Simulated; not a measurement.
# An interface of GaAs on GaP, part 2 of 2

Aim: for GaP, strain GaAs to the base's plane, then build the interface, and read its line-up and energy.

DFT PBEsol, scalar-relativistic, plane waves, PAW. Earlier steps stand in the parts before.

## 6. Relaxing the stack

Contents of input.yaml:

```yaml
crystal:
  lattice:
    - [3.8455650076, 0.0, 0.0]
    - [-1.9227825038, 3.3303569885, 0.0]
    - [11.5363931207, -6.6605396737, 19.4085235686]
  atoms:
    - { symbol: P, position: [0.948477594, 0.051522406, 0.0257618772] }
    - { symbol: Ga, position: [0.2009235661, -0.2009235661, 0.0662066162] }
    - { symbol: P, position: [0.9582614825, 0.0417385175, 0.1875408332] }
    - { symbol: Ga, position: [0.2107074546, -0.2107074546, 0.2279855722] }
    - { symbol: P, position: [0.9680453709, 0.0319546291, 0.3493197892] }
    - { symbol: Ga, position: [0.2204913431, -0.2204913431, 0.3897645282] }
    - { symbol: As, position: [0.9734850394, 0.0265149606, 0.5132655025] }
    - { symbol: Ga, position: [0.2150516746, -0.2150516746, 0.5591521481] }
    - { symbol: As, position: [0.9637011509, 0.0362988491, 0.6848198799] }
    - { symbol: Ga, position: [0.2052677862, -0.2052677862, 0.7307065255] }
    - { symbol: As, position: [0.9539172624, 0.0460827376, 0.8563742572] }
    - { symbol: Ga, position: [0.1954838977, -0.1954838977, 0.9022609028] }
basis:
  ecutwfc: 420
kpoints:
  mp_grid: { grid: [9, 9, 2] }
hamiltonian:
  xc: pbesol
scf:
  occupations: { method: gaussian, width: 0.02 }
output:
  forces: true
  stress: true
  eigenvalues: true
  populations: true
relax:
  adjacent_minimum: "off"
  f_tol: 0.02
  max_steps: 70
  cell: { fix: [a, b, gamma], stress_tol: 0.15 }
```

The program printed:

```text
Warning: RAYON_NUM_THREADS=1 ignored (pool sized by the plan → 1); use --threads N
[... 2 set-up lines as earlier in the session ...]
Pseudopotential: P, paw, valence charge 5, recommended cutoff 420 eV (normal), P.paw
[... 5 set-up lines as earlier in the session ...]
Crystal: 12 atoms, lattice volume = 248.567 Å³
Basis set: ecut = 420 eV, 4853 PW (Γ), exchange–correlation on 54×54×320 points (8 copies of the dense FFT grid, shifted against one another)
Bands: 83, of which v1, the nominal top of the filled ones, is band 69 counted from 1 (68 counted from 0)
[... 1 set-up line as earlier in the session ...]
Space group: Cm (ITA 8), of the structure as read, at distance tolerance 6.3e-5 Å
k-points: 50 of 162 (time reversal used)
Non-local potential: P, projectors of the file, l = 0: 2, l = 1: 2, l = 2: 2
[... 3 set-up lines as earlier in the session ...]
PAW frozen core: P, regenerated for the run's functional, and the local potential with it (the file was generated under x = pbe(κ = 0.804, μ = 0.2195149727645171), c = pbe(β = 0.06672455060314922))
[... 2 set-up lines as earlier in the session ...]
PAW one-centre angular grid: P, 110 points (default); XC on 64 Gauss nodes
[... 5 set-up lines as earlier in the session ...]
SCF iter   1: F=—  HF=-39122.536873 eV  |F-HF|=—  |Δ(HF+E_count)|=         —  Δρ=4.02e-3  dr2=1.01e-1  ethr=1.77e-3  ⟨swp⟩=7.0  Hψ=16462  notcnv=0  defer=11
preconditioner: auto → Resta (q_TF=auto, 2.473 Å⁻¹)  ε∞=4.0  [insulator: Δε(μ)=1.030 eV  Ē_g=14.176 eV  σ=0.020 eV  W_gap=1.00  n_scr=68 (ndim 8)  ℏωp=24.5 eV  f_vac=0.036  D(μ)=0.00/eV (n_scr^D=0)  ε∞_Penn≈4.0]
SCF iter   2: F=—  HF=-39122.504961 eV  |F-HF|=—  |Δ(HF+E_count)|=   3.19e-2  Δρ=2.06e-3  dr2=1.71e-2  ethr=7.35e-5  ⟨swp⟩=2.7  Hψ=5908  notcnv=0  defer=355
SCF iter   3: F=—  HF=-39122.502205 eV  |F-HF|=—  |Δ(HF+E_count)|=   2.76e-3  Δρ=8.84e-4  dr2=3.85e-3  ethr=1.24e-5  ⟨swp⟩=3.3  Hψ=6988  notcnv=0  defer=355
SCF iter   4: F=—  HF=-39122.502026 eV  |F-HF|=—  |Δ(HF+E_count)|=   1.79e-4  Δρ=3.27e-4  dr2=4.46e-4  ethr=2.79e-6  ⟨swp⟩=2.1  Hψ=6445  notcnv=0  defer=355
SCF iter   5: F=—  HF=-39122.502058 eV  |F-HF|=—  |Δ(HF+E_count)|=   3.21e-5  Δρ=1.78e-4  dr2=6.22e-5  ethr=3.23e-7  ⟨swp⟩=2.0  Hψ=7108  notcnv=0  defer=355
SCF iter   6: F=—  HF=-39122.502136 eV  |F-HF|=—  |Δ(HF+E_count)|=   7.76e-5  Δρ=4.56e-5  dr2=5.90e-6  ethr=4.50e-8  ⟨swp⟩=2.0  Hψ=6673  notcnv=0  defer=355
SCF iter   7: F=—  HF=-39122.502139 eV  |F-HF|=—  |Δ(HF+E_count)|=   3.56e-6  Δρ=1.64e-5  dr2=8.51e-7  ethr=4.27e-9  ⟨swp⟩=2.1  Hψ=7307  notcnv=0  defer=355
SCF iter   8: F=-39122.502139 eV  HF=-39122.502139 eV  |F-HF|=8.14e-8  |Δ(HF+E_count)|=   2.37e-7  Δρ=5.11e-6  dr2=4.70e-8  ethr=7.25e-11  ⟨swp⟩=10.5  Hψ=24612  notcnv=0
SCF 1 converged in 8 iterations: F = -39122.502139 eV  dr2 = 4.70e-8
relax step   1: F+E_penalty+E_count = -39122.50213948 eV  Δ(F+E_penalty+E_count) = +0.000e0 eV  max|allowed force component| = 3.446e-1 eV/Å  Δτ_max = 0.0000 Å  P = +2.493 GPa  Ω = 248.567 Å³  fix = [a, b, gamma]  reactions: a +3.733, b +3.733 GPa; gamma -2.156 GPa/rad  (8 SCF iters, dr2 threshold 1.00e-7 eV, accepted)
Crystal: 12 atoms, lattice volume = 248.541 Å³
[... 2 set-up lines as earlier in the session ...]
iter 1 solved again at ethr=7.26e-6 eV; its pass at ethr=3.10e-3 eV (dr2=1.00e-2 eV) is discarded
SCF iter   1: F=—  HF=-39122.519581 eV  |F-HF|=—  |Δ(HF+E_count)|=         —  Δρ=2.43e-3  dr2=1.06e-2  ethr=7.26e-6  ⟨swp⟩=3.2  Hψ=15725  notcnv=0  defer=1
preconditioner: auto → Resta (q_TF=auto, 2.473 Å⁻¹)  ε∞=4.0  [insulator: Δε(μ)=0.986 eV  Ē_g=14.193 eV  σ=0.020 eV  W_gap=1.00  n_scr=68 (ndim 8)  ℏωp=24.5 eV  f_vac=0.024  D(μ)=0.00/eV (n_scr^D=0)  ε∞_Penn≈4.0]
SCF iter   2: F=—  HF=-39122.518027 eV  |F-HF|=—  |Δ(HF+E_count)|=   1.55e-3  Δρ=1.21e-3  dr2=1.94e-3  ethr=7.26e-6  ⟨swp⟩=3.0  Hψ=5191  notcnv=0  defer=1
SCF iter   3: F=—  HF=-39122.517781 eV  |F-HF|=—  |Δ(HF+E_count)|=   2.46e-4  Δρ=4.99e-4  dr2=4.19e-4  ethr=1.41e-6  ⟨swp⟩=2.3  Hψ=5198  notcnv=0
SCF iter   4: F=—  HF=-39122.517803 eV  |F-HF|=—  |Δ(HF+E_count)|=   2.24e-5  Δρ=7.24e-5  dr2=2.00e-5  ethr=3.04e-7  ⟨swp⟩=3.1  Hψ=7806  notcnv=0
SCF iter   5: F=—  HF=-39122.517802 eV  |F-HF|=—  |Δ(HF+E_count)|=   1.31e-6  Δρ=3.45e-5  dr2=3.02e-6  ethr=1.45e-8  ⟨swp⟩=2.1  Hψ=7632  notcnv=0
SCF iter   6: F=-39122.517800 eV  HF=-39122.517800 eV  |F-HF|=1.42e-7  |Δ(HF+E_count)|=   1.72e-6  Δρ=1.20e-5  dr2=4.11e-7  ethr=8.70e-10  ⟨swp⟩=8.4  Hψ=20394  notcnv=0
SCF 2 converged in 6 iterations: F = -39122.517800 eV  dr2 = 4.11e-7
relax step   2: F+E_penalty+E_count = -39122.51780030 eV  Δ(F+E_penalty+E_count) = -1.566e-2 eV  max|allowed force component| = 1.020e-1 eV/Å  Δτ_max = 0.0236 Å  P = +2.487 GPa  Ω = 248.541 Å³  energy of the carried Pulay correction = +6.061e-6 eV  fix = [a, b, gamma]  reactions: a +3.744, b +3.744 GPa; gamma -2.162 GPa/rad  (6 SCF iters, dr2 threshold 1.20e-6 eV, accepted)
Crystal: 12 atoms, lattice volume = 248.507 Å³
iter 1 solved again at ethr=3.20e-7 eV; its pass at ethr=3.10e-3 eV (dr2=4.41e-4 eV) is discarded
SCF iter   1: F=—  HF=-39122.518667 eV  |F-HF|=—  |Δ(HF+E_count)|=         —  Δρ=3.33e-4  dr2=4.58e-4  ethr=3.20e-7  ⟨swp⟩=3.4  Hψ=13790  notcnv=0  defer=1
preconditioner: auto → Resta (q_TF=auto, 2.474 Å⁻¹)  ε∞=4.0  [insulator: Δε(μ)=0.967 eV  Ē_g=14.190 eV  σ=0.020 eV  W_gap=1.00  n_scr=68 (ndim 8)  ℏωp=24.5 eV  f_vac=0.024  D(μ)=0.00/eV (n_scr^D=0)  ε∞_Penn≈4.0]
SCF iter   2: F=—  HF=-39122.518607 eV  |F-HF|=—  |Δ(HF+E_count)|=   6.02e-5  Δρ=1.63e-4  dr2=3.98e-5  ethr=3.20e-7  ⟨swp⟩=2.0  Hψ=4496  notcnv=0
SCF iter   3: F=—  HF=-39122.518603 eV  |F-HF|=—  |Δ(HF+E_count)|=   4.09e-6  Δρ=7.70e-5  dr2=8.43e-6  ethr=2.88e-8  ⟨swp⟩=2.1  Hψ=5662  notcnv=0
SCF iter   4: F=—  HF=-39122.518603 eV  |F-HF|=—  |Δ(HF+E_count)|=   8.14e-8  Δρ=1.47e-5  dr2=8.16e-7  ethr=6.11e-9  ⟨swp⟩=2.0  Hψ=6280  notcnv=0
SCF iter   5: F=-39122.518603 eV  HF=-39122.518603 eV  |F-HF|=1.14e-7  |Δ(HF+E_count)|=   1.37e-8  Δρ=5.88e-6  dr2=1.01e-7  ethr=4.71e-10  ⟨swp⟩=8.8  Hψ=20021  notcnv=0
SCF 3 converged in 5 iterations: F = -39122.518603 eV  dr2 = 1.01e-7
relax step   3: F+E_penalty+E_count = -39122.51860256 eV  Δ(F+E_penalty+E_count) = -8.023e-4 eV  max|allowed force component| = 9.056e-3 eV/Å  Δτ_max = 0.0057 Å  P = +2.498 GPa  Ω = 248.507 Å³  energy of the carried Pulay correction = +1.411e-5 eV  fix = [a, b, gamma]  reactions: a +3.742, b +3.742 GPa; gamma -2.161 GPa/rad  (5 SCF iters, dr2 threshold 6.50e-7 eV, accepted)
[... 1 set-up line as earlier in the session ...]
iter 1 solved again at ethr=7.59e-7 eV; its pass at ethr=3.10e-3 eV (dr2=1.05e-3 eV) is discarded
SCF iter   1: F=—  HF=-39122.518538 eV  |F-HF|=—  |Δ(HF+E_count)|=         —  Δρ=6.26e-6  dr2=1.06e-7  ethr=7.59e-7  ⟨swp⟩=3.5  Hψ=26474  notcnv=0
eigensolver tolerance schedule: the retry pair's looser diagonalisation over-reported the residual by 9840.66 of it (diagonalisation noise at an unbounded share of the residual, at the tolerance the schedule requests for it); recorded, not acted on — ethr = c·dr2/N_el stays at c = 1.0e-1
preconditioner: auto → Resta (q_TF=auto, 2.474 Å⁻¹)  ε∞=4.0  [insulator: Δε(μ)=0.963 eV  Ē_g=14.189 eV  σ=0.020 eV  W_gap=1.00  n_scr=68 (ndim 8)  ℏωp=24.5 eV  f_vac=0.024  D(μ)=0.00/eV (n_scr^D=0)  ε∞_Penn≈4.0]
SCF iter   2: F=—  HF=-39122.518590 eV  |F-HF|=—  |Δ(HF+E_count)|=   5.19e-5  Δρ=3.16e-6  dr2=3.49e-8  ethr=7.72e-11  ⟨swp⟩=3.3  Hψ=10317  notcnv=0
SCF iter   3: F=—  HF=-39122.518590 eV  |F-HF|=—  |Δ(HF+E_count)|=   2.90e-9  Δρ=1.93e-6  dr2=1.58e-8  ethr=2.53e-11  ⟨swp⟩=2.0  Hψ=5561  notcnv=0
SCF iter   4: F=—  HF=-39122.518590 eV  |F-HF|=—  |Δ(HF+E_count)|=   5.68e-9  Δρ=7.23e-7  dr2=2.97e-9  ethr=1.14e-11  ⟨swp⟩=2.2  Hψ=5858  notcnv=0
SCF iter   5: F=-39122.518590 eV  HF=-39122.518590 eV  |F-HF|=1.09e-10  |Δ(HF+E_count)|=  8.73e-11  Δρ=3.52e-7  dr2=1.84e-10  ethr=1.00e-12  ⟨swp⟩=6.3  Hψ=17360  notcnv=0
SCF 4 converged in 5 iterations: F = -39122.518590 eV  dr2 = 1.84e-10
relax step   4: F+E_penalty+E_count = -39122.51858978 eV  Δ(F+E_penalty+E_count) = +1.278e-5 eV  max|allowed force component| = 8.993e-3 eV/Å  Δτ_max = 0.0000 Å  P = +2.498 GPa  Ω = 248.507 Å³  fix = [a, b, gamma]  reactions: a +3.743, b +3.743 GPa; gamma -2.161 GPa/rad  stress off target by 9.17e-3 GPa on what of the cell is left free  SCF on the basis re-selected at this cell (its energy is not comparable with the rows above)  (5 SCF iters)
basis re-selected at this cell: Δ(F+E_penalty+E_count) = +1.278e-5 eV, ΔP = +0.000 GPa vs the last step (what re-selecting the basis moved, of the pressure what is left beyond the Pulay correction that the steps carried, after the strain that the cell walked since its last selection, with what the two solves' SCF thresholds leave and, on support functions, any second-order correction that the steps lacked; it is no measure of the basis error at this ecutwfc). This SCF's stress stands 9.17e-3 GPa from its target on what of the cell is left free (relax.cell.stress_tol is 1.50e-1 GPa) and its largest allowed force component is 8.99e-3 eV/Å (relax.f_tol is 2.00e-2 eV/Å): within both
SCF converged after 5 iterations
Free energy (F): -39122.518590 eV
Harris-Foulkes:  -39122.518590 eV  (|F-HF|=1.09e-10)
Internal energy: -39122.518590 eV  (E = F + TS)
E sigma→0 (E₀):  -39122.518590 eV
Fermi energy:    8.766304 eV
--- Per-component energies (eV) ---
  E_band       = -1084.183364
  E_kinetic    = 1222.185786
  E_local      = -22403.878030  (includes V_loc(G=0)·N_el)
  E_nonlocal   = 653.136143
  E_hartree    = 11006.978563
  E_xc         = -833.814415
  E_vxc        = -773.339018  (∫ρ·V_xc dr)
  E_paw        = -18738.079729  (= ΣΔE_a)
  E_vpaw       = -1796.245773  (= ΣTr[D̂ρ^β])
  E_aug_tail   = -0.000704  (compensation charges beyond the density's cutoff)
  E_ewald      = -10037.261646
  E_core_change = 8.215441  (= ΣΔE_core)
  E_smearing   = -0.000000  (= −TS)
  E_closure    = 0.000000  (closes the sum)
  Σ components = -39122.518590   (vs F -39122.518590, Δ=0.00e0)
--- Forces (eV/Å), atoms counted from 1 ---
  atom   1  P     -0.00000304     0.00000175     0.00899299
  atom   2  Ga     0.00000428    -0.00000247     0.00186293
  atom   3  P     -0.00000338     0.00000195    -0.00409274
  atom   4  Ga     0.00000406    -0.00000235    -0.00336328
  atom   5  P      0.00000294    -0.00000170    -0.00392067
  atom   6  Ga    -0.00000091     0.00000053     0.00401519
  atom   7  As     0.00001233    -0.00000712     0.00194672
  atom   8  Ga    -0.00001291     0.00000745    -0.00128771
  atom   9  As     0.00000946    -0.00000546     0.00265747
  atom  10  Ga    -0.00000967     0.00000558     0.00240528
  atom  11  As     0.00000534    -0.00000308    -0.00468309
  atom  12  Ga    -0.00000835     0.00000482    -0.00453281
  max |Σ_I F_I| component: 2.89e-7 eV/Å
--- Stress (GPa, compression-positive) ---
        3.742652       0.000407       0.000182
        0.000407       3.743122      -0.000105
        0.000182      -0.000105       0.009167
  P = ⅓ Tr σ = 2.4983 GPa (24.983 kbar)
--- Band table (eV; the first three rows and the last of 50) ---
  k-point 0: bands = ["-27.0123", "-27.0110", "-27.0050", "-27.0050", "-27.0043", "-27.0043", "-26.9954", "-26.9903", "-26.9903", "-26.9898", "-26.9898", "-26.9881", "-26.9881", "-26.9733", "-26.9733", "-6.8933", "-6.8630", "-6.8284", "-6.8218", "-6.8218", "-6.8002", "-6.8002", "-6.7861", "-6.7861", "-6.7386", "-6.7347", "-6.7347", "-6.7089", "-6.7089", "-6.7079", "-6.7001", "-6.7001", "-6.6781", "-6.6638", "-6.6638", "-6.6529", "-6.6529", "-6.6368", "-6.6368", "-6.5792", "-6.5792", "-6.5720", "-6.5720", "-6.5534", "-6.5534", "-4.9015", "-4.5637", "-4.5321", "-3.7086", "-3.6438", "-2.9187", "1.0555", "2.4067", "2.4125", "5.1924", "5.2072", "6.7156", "6.7156", "7.0062", "7.0062", "7.3452", "7.3453", "7.6076", "7.6076", "7.7956", "7.8888", "7.8888", "8.2850", "8.2850", "9.2690", "9.4585", "9.7478", "10.0215", "10.2778", "10.4014", "11.6479", "11.7535", "11.7535", "12.2704", "12.2705", "12.4033", "12.4033", "12.5836"]
  k-point 1: bands = ["-27.0123", "-27.0110", "-27.0050", "-27.0050", "-27.0043", "-27.0043", "-26.9954", "-26.9903", "-26.9903", "-26.9898", "-26.9898", "-26.9881", "-26.9881", "-26.9733", "-26.9733", "-6.8933", "-6.8630", "-6.8284", "-6.8218", "-6.8218", "-6.8002", "-6.8002", "-6.7861", "-6.7861", "-6.7388", "-6.7347", "-6.7347", "-6.7089", "-6.7089", "-6.7076", "-6.7001", "-6.7001", "-6.6782", "-6.6638", "-6.6638", "-6.6529", "-6.6529", "-6.6368", "-6.6368", "-6.5792", "-6.5792", "-6.5720", "-6.5720", "-6.5534", "-6.5534", "-4.8541", "-4.7576", "-4.1952", "-4.1190", "-3.3230", "-3.0254", "1.3958", "1.4859", "3.6625", "3.7599", "6.6583", "6.7170", "6.7170", "6.8369", "6.9961", "6.9962", "7.4143", "7.4143", "7.5087", "7.5088", "7.9472", "7.9473", "8.2642", "8.2643", "9.4568", "9.7259", "9.9070", "10.0836", "10.1315", "10.2527", "11.7301", "11.8078", "11.8079", "11.8405", "12.1307", "12.1308", "12.4332", "12.4332"]
  k-point 2: bands = ["-27.0122", "-27.0109", "-27.0050", "-27.0049", "-27.0044", "-27.0042", "-26.9953", "-26.9903", "-26.9901", "-26.9898", "-26.9895", "-26.9882", "-26.9881", "-26.9733", "-26.9731", "-6.8961", "-6.8673", "-6.8351", "-6.8239", "-6.8175", "-6.7998", "-6.7957", "-6.7844", "-6.7811", "-6.7443", "-6.7369", "-6.7341", "-6.7140", "-6.7114", "-6.7087", "-6.7030", "-6.6990", "-6.6851", "-6.6626", "-6.6600", "-6.6502", "-6.6485", "-6.6355", "-6.6323", "-6.5821", "-6.5790", "-6.5743", "-6.5713", "-6.5558", "-6.5530", "-4.7401", "-4.5310", "-4.2530", "-3.7619", "-3.3444", "-2.8357", "1.2136", "1.9885", "2.9705", "4.4220", "5.6623", "5.7538", "6.0593", "6.3707", "6.4384", "6.5597", "6.7210", "6.7462", "7.1495", "7.2761", "7.3038", "7.6540", "7.7208", "8.0775", "9.9468", "10.2616", "10.5074", "10.8454", "10.9889", "11.0770", "11.3504", "11.9577", "12.0386", "12.1044", "12.1817", "12.3492", "12.4721", "12.6018"]
  k-point 49: bands = ["-27.0112", "-27.0099", "-27.0054", "-27.0051", "-27.0047", "-27.0039", "-26.9943", "-26.9904", "-26.9898", "-26.9888", "-26.9884", "-26.9879", "-26.9877", "-26.9734", "-26.9713", "-6.9338", "-6.9088", "-6.8830", "-6.8498", "-6.7941", "-6.7930", "-6.7813", "-6.7705", "-6.7695", "-6.7615", "-6.7530", "-6.7499", "-6.7323", "-6.7262", "-6.7214", "-6.7099", "-6.6985", "-6.6879", "-6.6394", "-6.6392", "-6.6285", "-6.6234", "-6.6121", "-6.6045", "-6.6003", "-6.5858", "-6.5683", "-6.5668", "-6.5608", "-6.5441", "-3.0031", "-2.8814", "-2.6565", "-2.4696", "-2.2107", "-1.9133", "1.0419", "1.2010", "1.3662", "1.4485", "1.6932", "1.9850", "4.0567", "4.7784", "4.9715", "5.1805", "5.2157", "5.3563", "5.5182", "5.8486", "6.1780", "6.5617", "6.6785", "6.9402", "9.3327", "9.4590", "9.6843", "9.8825", "10.1425", "10.3071", "10.4181", "10.5782", "12.2979", "12.3899", "12.4861", "12.5416", "12.6597", "13.3303"]
--- Relaxed structure (3 steps of the walk, 3 accepted, 1 SCFs on fresh bases) ---
  F+E_penalty+E_count = -39122.51858978 eV   max|allowed force component| = 8.993e-3 eV/Å   (the final SCF, on the basis selected at the relaxed cell)
  cell:  # Å, volume = 248.5068 Å³
    - [3.845565007414797, 1.138780839192922e-10, 3.834995242108149e-5]
    - [-1.9227825036087771, 3.3303569883826465, -3.834995596396437e-5]
    - [11.53658667172797, -6.660651420430948, 19.403974180428445]
  atoms:
    - { symbol: P, position: [0.9510109289137642, 0.04898907108623587, 0.024500174663247616] }
    - { symbol: Ga, position: [0.20342356447106383, -0.20342356447106408, 0.06496099445473029] }
    - { symbol: P, position: [0.9604833197740827, 0.039516680225917034, 0.18642976795777633] }
    - { symbol: Ga, position: [0.21294079163028273, -0.2129407916302833, 0.22686820347980563] }
    - { symbol: P, position: [0.970013336854789, 0.029986663145210368, 0.34833051420314726] }
    - { symbol: Ga, position: [0.22286492315923223, -0.22286492315923312, 0.38857200743866654] }
    - { symbol: As, position: [0.9710475784427213, 0.028952421557278507, 0.5144807933876561] }
    - { symbol: Ga, position: [0.21262243594487118, -0.21262243594487162, 0.5603606768891] }
    - { symbol: As, position: [0.9614417361828511, 0.03855826381714755, 0.6859513978150233] }
    - { symbol: Ga, position: [0.2029772698251604, -0.2029772698251615, 0.7318508970571964] }
    - { symbol: As, position: [0.951830117696653, 0.048169882303345846, 0.8574248073446292] }
    - { symbol: Ga, position: [0.19315761950452193, -0.19315761950452326, 0.9034281975090231] }
--- Löwdin populations: 12 sites ---
  site symbol       q [e]
     0      P      4.9689
     1     Ga     12.9768
     2      P      4.9721
     3     Ga     12.9797
     4      P      4.9679
     5     Ga     12.9697
     6     As     14.9967
     7     Ga     12.9657
     8     As     14.9936
     9     Ga     12.9633
    10     As     14.9965
    11     Ga     12.9745
  spilling = 0.001990 (of n_electrons = 138.000000)
```

Wall time 5.2 min (1 thread of an x86-64 CPU, shared host); peak memory 1.1 GiB.

Step by step:

```
step  E - E(step 1) (eV/cell)  largest force component (eV/Å)  pressure (GPa)  volume (Å³)
   1                   0.0000                          0.3446            2.49       248.57
   2                  -0.0157                          0.1020            2.49       248.54
   3                  -0.0165                          0.0091            2.50       248.51
   4                  -0.0165                          0.0090            2.50       248.51
```

Step 1 is the start. Step 4 repeats the geometry before it on a plane-wave basis chosen anew for that cell, so its energy need not be comparable with the rows above.

|  | before | after | change |
| --- | --- | --- | --- |
| a (Å) | 3.846 | 3.846 | 0.0 % |
| b (Å) | 3.846 | 3.846 | 0.0 % |
| c (Å) | 23.540 | 23.537 | 0.0 % |
| volume (Å³/atom) | 20.71 | 20.71 | 0.0 % |
| shortest distance (Å) | 2.355 | 2.349 | -0.2 % |
| space group (0.01 Å) | P3m1 | P3m1 | same |

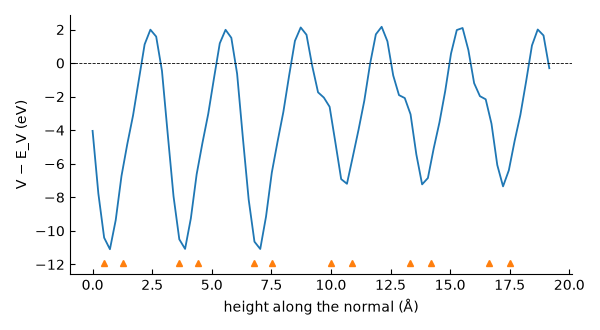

Plane-averaged electrostatic potential energy of an electron across the stack, counted from the valence-band top; triangles mark the atomic planes.

By site:

```tsv
atom	Löwdin electrons
P1	4.97
Ga2	12.98
P3	4.97
Ga4	12.98
P5	4.97
Ga6	12.97
As7	15.00
Ga8	12.97
As9	14.99
Ga10	12.96
As11	15.00
Ga12	12.97
```

The Löwdin counts miss 0.27 of the 138 electrons, which the atomic orbitals do not span, so they are no charges.

The plane's vectors are held, so a pressure remains.

## 7. Line-up and energies

Each bulk's band edges, known against its own mean potential, are placed by the mean potential in the middle of its layer.

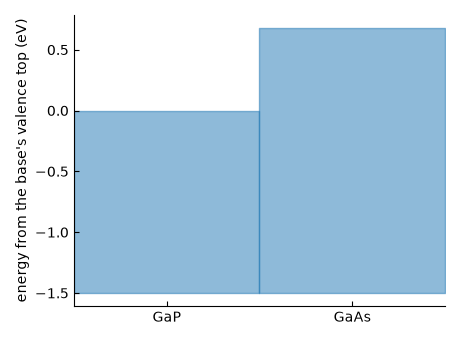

Band line-up: valence bands blue, conduction bands red.

```tsv
quantity	value
distance across the interface (one of the two)	2.44 Å
slope of the mean potential in base and film	-0.008, +0.004 eV/Å
bulk gaps, base and strained film	1.45 eV, 0.53 eV
valence band offset, film less base	+0.68 eV
conduction band offset, film less base	-0.25 eV
type of alignment	I (straddling)
excess energy, both interfaces	-0.01 J/m²
gap of the stack on the mesh	0.96 eV
```

## 8. Summary of results

What follows sums up all 2 parts.

| quantity | value |
| --- | --- |
| strain of the film in the plane (xx, yy) | -3.9 %, -3.9 % |
| strain energy of the film | 38 meV/atom |
| valence band offset, film less base | +0.68 eV |
| conduction band offset, film less base | -0.25 eV |
| type of alignment | I (straddling) |
| excess energy, both interfaces | -0.01 J/m² |
| gap of the stack on the mesh | 0.96 eV |

What this shows: The film's valence top lies 0.68 eV above the base's and its conduction bottom 0.25 eV below: type I (straddling). The conduction offset inherits the error of both semilocal gaps. The excess energy is about zero within the accuracy of these runs.
